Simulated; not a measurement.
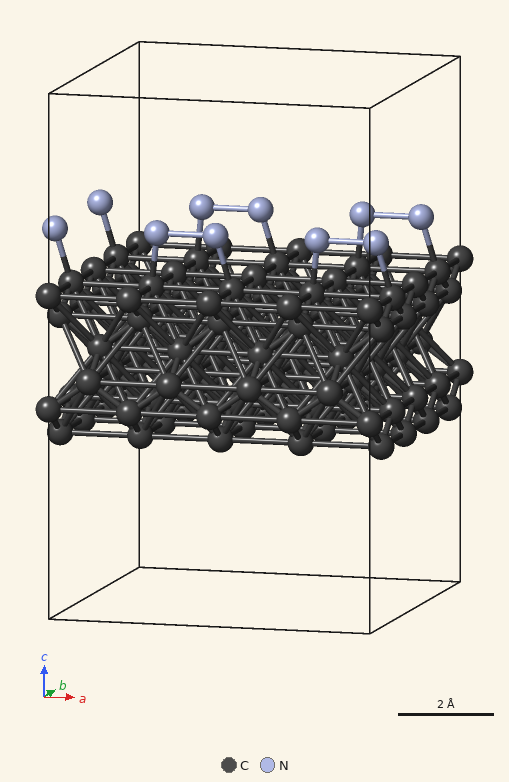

*The input geometry (ball-and-stick view of the 2 × 2 repeat of the cell, with the vacuum cut short, seen slightly off an axis). An atom can appear more than once, as a periodic image.*

**C12N: single-point calculation**

C12N (slab, 26 atoms in the cell), computed with DFT, PBE, plane waves, PAW, PAW set soft_1, no spin polarisation.

The structure derives from an entry of the Crystallography Open Database. Some settings of this run were made unusual or wrong on purpose.

## The input
```yaml
crystal:
  lattice:
    - [3.53565271, 0.0, 0.0]
    - [0.0, 3.53565271, 0.0]
    - [0.0, 0.0, 15.66284535]
  atoms:
    - { symbol: C, position: [0.0, 0.25, 0.178767008] }
    - { symbol: C, position: [0.0, 0.75, 0.178767008] }
    - { symbol: C, position: [0.5, 0.25, 0.178767008] }
    - { symbol: C, position: [0.5, 0.75, 0.178767008] }
    - { symbol: C, position: [0.0, 0.0, 0.218671699] }
    - { symbol: C, position: [0.0, 0.5, 0.218671699] }
    - { symbol: C, position: [0.5, 0.0, 0.218671699] }
    - { symbol: C, position: [0.5, 0.5, 0.218671699] }
    - { symbol: C, position: [0.25, 0.0, 0.2585763899] }
    - { symbol: C, position: [0.25, 0.5, 0.2585763899] }
    - { symbol: C, position: [0.75, 0.0, 0.2585763899] }
    - { symbol: C, position: [0.75, 0.5, 0.2585763899] }
    - { symbol: C, position: [0.25, 0.25, 0.2976014419] }
    - { symbol: C, position: [0.25, 0.75, 0.2976014419] }
    - { symbol: C, position: [0.75, 0.25, 0.2976014419] }
    - { symbol: C, position: [0.75, 0.75, 0.2976014419] }
    - { symbol: C, position: [0.0, 0.25, 0.3394883053] }
    - { symbol: C, position: [0.0, 0.75, 0.3394883053] }
    - { symbol: C, position: [0.5, 0.25, 0.3394883053] }
    - { symbol: C, position: [0.5, 0.75, 0.3394883053] }
    - { symbol: C, position: [0.0, 0.0, 0.3743154719] }
    - { symbol: C, position: [0.0, 0.5, 0.3743154719] }
    - { symbol: C, position: [0.5, 0.0, 0.3743154719] }
    - { symbol: C, position: [0.5, 0.5, 0.3743154719] }
    - { symbol: "N", position: [0.5673604558, 0.375, 0.4529729554] }
    - { symbol: "N", position: [0.9326395442, 0.375, 0.4529729554] }
basis:
  ecutwfc: 420
kpoints:
  mp_grid: { grid: [5, 5, 1] }
hamiltonian:
  xc: pbe
  pseudopotentials: { kind: paw, paw: { folder: soft_1 } }
scf:
  occupations: { method: gaussian, width: 0.05 }
  max_iter: 60
output:
  forces: true
  eigenvalues: true
efield:
  axis: 3
  dipole_correction: true
  ramp_width: 0.04
```

Command:
```bash
dft run input.yaml --threads 2 --pin off --max-ram 6144MiB --backend cpu --events-out ev --progress --plain --runs-dir out
```

## The program's output
```
Engine: dft, aarch64-unknown-linux-gnu
Pseudopotentials: kind: paw
Pseudopotential: C, paw, valence charge 4, recommended cutoff 420 eV (normal), [file]
Pseudopotential: N, paw, valence charge 5, recommended cutoff 420 eV (normal), [file]
Functional definition: PBE
  parameter kappa = 0.804
  parameter beta = 0.06672455060314922
  exchange = pbe_x(kappa = kappa, mu = beta*pi^2/3)
  correlation = pbe_c(beta = beta)
Crystal: 26 atoms, lattice volume = 195.799 Å³
Basis set: ecut = 420 eV, 3817 PW (Γ), exchange–correlation on 48×48×216 points (8 copies of the dense FFT grid, shifted against one another)
Bands: 79, of which v1, the nominal top of the filled ones, is band 53 counted from 1 (52 counted from 0)
Symmetry: 2 space group operations
Space group: Pm (ITA 6), of the structure as read, at distance tolerance 5.8e-5 Å
k-points: 9 of 25 (time reversal used)
Non-local potential: C, projectors of the file, l = 0: 2, l = 1: 2, l = 2: 1
Non-local potential: N, projectors of the file, l = 0: 2, l = 1: 2, l = 2: 1
PAW form: soft (Blöchl's): semilocal exchange-correlation on the pseudo side does not see the compensation charge
PAW one-centre angular grid: C, 110 points (default); XC on 64 Gauss nodes
PAW one-centre angular grid: N, 110 points (default); XC on 64 Gauss nodes
Initial density: superposition of atomic densities (neutral atoms: chi_scale 0, normalization atom)
Initial wavefunctions: pseudopotential atomic-orbital guess
Functional: x = pbe(κ = 0.804, μ = 0.2195149727645171), c = pbe(β = 0.06672455060314922)
SCF iter   1: F=—  HF=-6530.242710 eV  |F-HF|=—  |Δ(HF+E_count)|=         —  Δρ=3.28e-1  dr2=3.31e2  ethr=3.10e-3  p=0.000 e·Å  D=2.79e-6 V/Å  ΔV_dip=-0.00 eV  dr2_dipole=1.79e1  V_vac-E_F(+/−)=13.32/13.32 eV  ⟨swp⟩=16.0  Hψ=7352  notcnv=0  defer=100
efield: sawtooth ramp at fractional position 0.7959 (placed from the atoms, in the widest stretch of the axis that holds none; the zero of the levels goes with the place), width 0.0400; the density the first Hamiltonian is built on has a dipole p = 0.000 e·Å; the dipole correction subtracts the counter field D = 2.79e-6 V/Å, which shifts the + side's vacuum level by -0.00 eV against the − side's; the planar-averaged density in the ramp window peaks in size at 1.2e-5 e/Å³
preconditioner: auto → LDOS  [insulator: Δε(μ)=0.077 eV  Ē_g=27.045 eV  σ=0.050 eV  W_gap=0.57  n_scr=48 (ndim 8)  ℏωp=26.6 eV  f_vac=0.550  D(μ)=3.60/eV (n_scr^D=20)  ε∞_Penn≈2.0  β→1.0]
SCF iter   2: F=—  HF=-6468.910437 eV  |F-HF|=—  |Δ(HF+E_count)|=    6.13e1  Δρ=1.20e-1  dr2=2.03e1  ethr=3.10e-3  p=-0.342 e·Å  D=-3.16e-1 V/Å  ΔV_dip=4.94 eV  dr2_dipole=2.82e0  V_vac-E_F(+/−)=6.77/1.82 eV  ⟨swp⟩=10.9  Hψ=3176  notcnv=0  defer=172
SCF iter   3: F=—  HF=-6464.614864 eV  |F-HF|=—  |Δ(HF+E_count)|=    4.30e0  Δρ=3.38e-2  dr2=4.29e0  ethr=3.10e-3  p=-0.147 e·Å  D=-1.36e-1 V/Å  ΔV_dip=2.12 eV  dr2_dipole=7.07e-1  V_vac-E_F(+/−)=6.89/4.77 eV  ⟨swp⟩=7.9  Hψ=2256  notcnv=0  defer=169
SCF iter   4: F=—  HF=-6463.894046 eV  |F-HF|=—  |Δ(HF+E_count)|=   7.21e-1  Δρ=1.34e-2  dr2=5.56e-1  ethr=3.10e-3  p=-0.081 e·Å  D=-7.47e-2 V/Å  ΔV_dip=1.17 eV  dr2_dipole=4.37e-6  V_vac-E_F(+/−)=6.21/5.04 eV  ⟨swp⟩=6.6  Hψ=1602  notcnv=0  defer=171
SCF iter   5: F=—  HF=-6463.782681 eV  |F-HF|=—  |Δ(HF+E_count)|=   1.11e-1  Δρ=3.23e-3  dr2=3.49e-2  ethr=5.24e-4  p=-0.085 e·Å  D=-7.89e-2 V/Å  ΔV_dip=1.24 eV  dr2_dipole=8.96e-3  V_vac-E_F(+/−)=6.06/4.82 eV  ⟨swp⟩=6.7  Hψ=1624  notcnv=0  defer=166
SCF iter   6: F=—  HF=-6463.779491 eV  |F-HF|=—  |Δ(HF+E_count)|=   3.19e-3  Δρ=9.25e-4  dr2=2.16e-3  ethr=3.29e-5  p=-0.071 e·Å  D=-6.59e-2 V/Å  ΔV_dip=1.03 eV  dr2_dipole=2.01e-4  V_vac-E_F(+/−)=6.01/4.98 eV  ⟨swp⟩=5.3  Hψ=1576  notcnv=0  defer=169
SCF iter   7: F=—  HF=-6463.779750 eV  |F-HF|=—  |Δ(HF+E_count)|=   2.59e-4  Δρ=3.28e-4  dr2=3.07e-4  ethr=2.04e-6  p=-0.074 e·Å  D=-6.87e-2 V/Å  ΔV_dip=1.08 eV  dr2_dipole=6.67e-5  V_vac-E_F(+/−)=6.01/4.94 eV  ⟨swp⟩=5.2  Hψ=1633  notcnv=0  defer=165
SCF iter   8: F=—  HF=-6463.779762 eV  |F-HF|=—  |Δ(HF+E_count)|=   1.18e-5  Δρ=9.18e-5  dr2=1.43e-5  ethr=2.90e-7  p=-0.073 e·Å  D=-6.76e-2 V/Å  ΔV_dip=1.06 eV  dr2_dipole=5.68e-8  V_vac-E_F(+/−)=6.01/4.95 eV  ⟨swp⟩=4.3  Hψ=1458  notcnv=0  defer=165
SCF iter   9: F=—  HF=-6463.779224 eV  |F-HF|=—  |Δ(HF+E_count)|=   5.38e-4  Δρ=3.04e-5  dr2=1.33e-6  ethr=1.35e-8  p=-0.073 e·Å  D=-6.77e-2 V/Å  ΔV_dip=1.06 eV  dr2_dipole=1.17e-8  V_vac-E_F(+/−)=6.01/4.95 eV  ⟨swp⟩=3.7  Hψ=1718  notcnv=0  defer=165
SCF iter  10: F=-6463.779227 eV  HF=-6463.779226 eV  |F-HF|=5.94e-7  |Δ(HF+E_count)|=   2.43e-6  Δρ=1.05e-5  dr2=8.94e-8  ethr=9.43e-11  p=-0.073 e·Å  D=-6.77e-2 V/Å  ΔV_dip=1.06 eV  dr2_dipole=1.14e-9  V_vac-E_F(+/−)=6.01/4.95 eV  ⟨swp⟩=38.1  Hψ=10512  notcnv=0
SCF 1 converged in 10 iterations: F = -6463.779227 eV  dr2 = 8.94e-8
  greatest PAW one-centre occupation: 0.983 electrons in one spin orbital (limit 2), on the C atom at site 16 (counted from 0), in its partial waves of l = 1
```

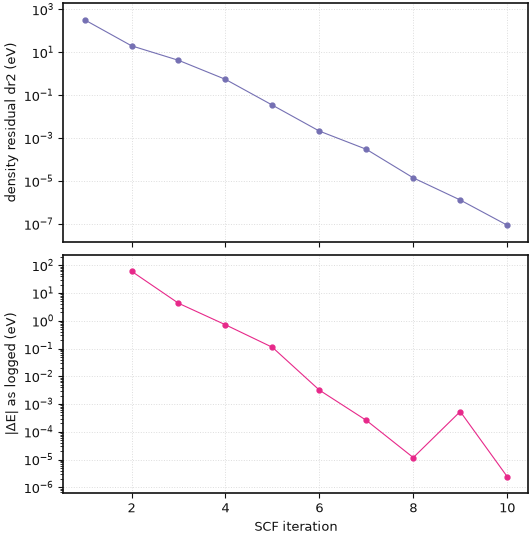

*Convergence of the self-consistent field: density residual dr2 and size of the energy change against the SCF iteration.*

The residual falls at every step.

```
SCF converged after 10 iterations
Free energy (F): -6463.779227 eV
Harris-Foulkes:  -6463.779226 eV  (|F-HF|=5.94e-7)
Internal energy: -6463.779227 eV  (E = F + TS)
E sigma→0 (E₀):  -6463.779227 eV
Fermi energy:    7.088165 eV
Dipole field:    D = -0.067730 V/Å  (p = -0.073288 e·Å, saw-weighted, corrected)
Work function:   Φ+ = 6.0102 eV   Φ− = 4.9492 eV
Levels:          The Fermi level and band energies are counted from a zero that moves with the ramp; work functions are not
--- Per-component energies (eV) ---
  E_band       = -832.641333
  E_kinetic    = 3426.876502
  E_local      = -107536.759279  (includes V_loc(G=0)·N_el)
  E_nonlocal   = 930.195645
  E_hartree    = 52272.712648
  E_xc         = -1454.792777
  E_vxc        = -1810.800341  (∫ρ·V_xc dr)
  E_paw        = -2792.208975  (= ΣΔE_a)
  E_vpaw       = -385.188837  (= ΣTr[D̂ρ^β])
  E_aug_tail   = 0.002655  (compensation charges beyond the density's cutoff)
  E_efield     = 0.002482  (sawtooth field / dipole correction)
  E_vefield    = -2.407155  (∫n·V_field dr)
  E_ewald      = 48690.191871
  E_smearing   = -0.000000  (= −TS)
  E_closure    = 0.000000  (closes the sum)
  Σ components = -6463.779227   (vs F -6463.779227, Δ=0.00e0)
--- Forces (eV/Å), atoms counted from 1 ---
  atom   1  C     -0.02628547    -0.04858796   -45.59868146
  atom   2  C     -0.01953265    -0.00503292   -45.59980559
  atom   3  C      0.02628547    -0.04858796   -45.59868146
  atom   4  C      0.01953265    -0.00503292   -45.59980559
  atom   5  C     -0.06046764     0.11295300   -10.63438750
  atom   6  C      0.09886724     0.05234961   -10.54432878
  atom   7  C      0.06046764     0.11295300   -10.63438750
  atom   8  C     -0.09886724     0.05234961   -10.54432878
  atom   9  C     -0.00000000    -0.10914300    -1.49476853
  atom  10  C     -0.00000000    -0.23012070    -1.58807685
  atom  11  C     -0.00000000    -0.01410662    -1.77700450
  atom  12  C     -0.00000000    -0.13798188    -1.23368065
  atom  13  C      0.00000000     0.36364639     3.46157788
  atom  14  C      0.00000000    -0.53374958     3.68047853
  atom  15  C      0.00000000    -0.81405362     2.93241546
  atom  16  C      0.00000000     0.78615793     3.96991824
  atom  17  C     -0.47497700    -1.12697807    -5.25615199
  atom  18  C      0.39337434     1.05348565    -0.86923723
  atom  19  C      0.47497700    -1.12697807    -5.25615199
  atom  20  C     -0.39337434     1.05348565    -0.86923723
  atom  21  C     -0.65541804    -0.81595450    53.12461329
  atom  22  C      6.81469140    -0.82123256    51.61256289
  atom  23  C      0.65541804    -0.81595450    53.12461329
  atom  24  C     -6.81469140    -0.82123256    51.61256289
  atom  25  N      2.78276872     1.94367618     9.78992461
  atom  26  N     -2.78276872     1.94367618     9.78992461
  max |Σ_I F_I| component: 1.24e-4 eV/Å
--- Band table (eV; the first three rows and the last of 9) ---
  k-point 0: bands = ["-31.1596", "-25.8206", "-24.4590", "-23.9247", "-23.6668", "-21.9976", "-19.9523", "-19.3671", "-17.7905", "-17.0867", "-15.4729", "-15.3369", "-15.2828", "-15.1629", "-14.0998", "-13.9413", "-11.7108", "-11.1718", "-10.9404", "-10.7056", "-10.5695", "-10.1367", "-9.9627", "-9.6366", "-8.9025", "-8.1890", "-7.3370", "-6.4837", "-6.0028", "-5.4015", "-4.4196", "-3.6863", "-3.0353", "-1.9402", "-1.7645", "-0.9485", "-0.7036", "0.3492", "0.5030", "0.7333", "0.9777", "1.2458", "1.6706", "2.0358", "2.2575", "2.8305", "3.5656", "3.9983", "5.0177", "5.2298", "5.8793", "5.9115", "6.3798", "7.4527", "7.6472", "10.9925", "11.4227", "11.6219", "12.1248", "12.6025", "13.8327", "14.8449", "15.2835", "15.9878", "16.6988", "17.1484", "17.2695", "17.8191", "17.9460", "18.2706", "18.5979", "18.8913", "19.2435", "19.3316", "20.5616", "20.9499", "21.6669", "21.9422", "22.1864"]
  k-point 1: bands = ["-30.8484", "-26.2879", "-25.5238", "-24.0719", "-22.3068", "-21.6500", "-19.6954", "-19.0506", "-18.4490", "-18.0576", "-16.7338", "-16.0074", "-15.1796", "-14.7692", "-13.8410", "-12.5445", "-11.8051", "-11.6506", "-10.7651", "-10.7275", "-9.6755", "-8.9956", "-8.9180", "-8.8832", "-8.6301", "-7.9430", "-7.3482", "-6.8931", "-6.1117", "-5.0331", "-4.8923", "-3.6997", "-2.4467", "-2.1193", "-1.9285", "-1.6556", "-0.8514", "-0.5547", "-0.1719", "-0.0664", "0.2629", "1.0163", "1.5253", "1.5627", "2.3589", "2.9467", "2.9956", "3.9794", "4.1019", "4.8795", "5.4848", "5.9742", "6.9010", "7.2744", "7.8205", "10.6886", "11.7384", "12.0840", "12.4883", "12.9786", "14.2498", "15.0812", "15.1966", "16.2642", "16.7955", "17.1604", "17.4248", "17.5764", "18.3125", "18.4432", "18.9809", "19.3463", "19.4913", "19.7154", "19.8226", "20.5013", "20.6865", "20.8098", "21.1530"]
  k-point 2: bands = ["-29.9186", "-28.3787", "-24.7102", "-23.3806", "-22.9195", "-21.0266", "-20.6464", "-19.1997", "-18.7962", "-17.9895", "-16.5067", "-16.2000", "-15.2747", "-14.6373", "-14.2810", "-13.5994", "-11.5427", "-11.1513", "-9.7298", "-9.4061", "-8.8233", "-8.7044", "-8.3161", "-7.9449", "-7.5602", "-7.2839", "-7.0229", "-6.0665", "-5.6527", "-4.7576", "-3.9545", "-3.9200", "-3.7184", "-3.4815", "-2.6649", "-2.2760", "-2.2248", "-2.0837", "-1.5421", "-1.1739", "0.1271", "0.8956", "1.4143", "1.7723", "2.2121", "2.6437", "2.6753", "2.9589", "4.1547", "4.7011", "4.7799", "5.2008", "6.8892", "7.3855", "8.7908", "9.8564", "12.2566", "13.3806", "13.4850", "13.8138", "14.9981", "15.0938", "15.3643", "15.7194", "16.5457", "16.5857", "17.2842", "17.7742", "17.8244", "17.9644", "18.2432", "18.7299", "18.8826", "19.2535", "19.2847", "19.5529", "20.3213", "20.7269", "21.0139"]
  k-point 8: bands = ["-28.6183", "-27.0372", "-27.0008", "-25.3594", "-23.4220", "-22.0482", "-21.7911", "-20.3522", "-18.0562", "-16.0050", "-15.3521", "-14.5336", "-13.9676", "-13.4074", "-12.5384", "-12.3478", "-11.5225", "-10.5090", "-9.7657", "-9.2640", "-8.7900", "-8.6188", "-8.2828", "-7.8568", "-7.7282", "-7.6947", "-7.6217", "-6.8926", "-6.7228", "-5.1310", "-4.6678", "-4.3521", "-4.2870", "-4.0092", "-3.3774", "-3.0028", "-2.4699", "-1.9810", "-1.6456", "-1.2312", "-0.2687", "0.7513", "1.1997", "1.7348", "2.2039", "2.5005", "2.7009", "3.2839", "3.5974", "3.6712", "4.8349", "6.1083", "6.3482", "7.9867", "9.2701", "10.1813", "10.3188", "11.7666", "11.8916", "12.0013", "12.8444", "15.4187", "15.8962", "17.0378", "17.3759", "17.4491", "17.5345", "17.7509", "18.2729", "18.7342", "18.9558", "19.2130", "19.5353", "19.7336", "19.8521", "20.2128", "20.4951", "20.8534", "21.0585"]
```

## Outcome

- outcome: converged
- electrons treated: 106
- free energy: −6463.7792 eV
- Fermi energy: 7.088 eV
- gap on the k-point mesh: 0.37 eV
- largest force (length of the vector): 53.135 eV/Å
- hardware: 2 threads of Arm Neoverse N1, 98 GiB of memory available, shared host
- wall time: 34 s (CPU time 66 s)
- peak memory: 0.47 GiB

## Diagnosis

This input holds a deliberate fault: a lattice far too small (`crystal.lattice`). The atoms are squeezed together and the pressure is enormous. The program still converged, but the numbers can't be taken as results for the intended system.
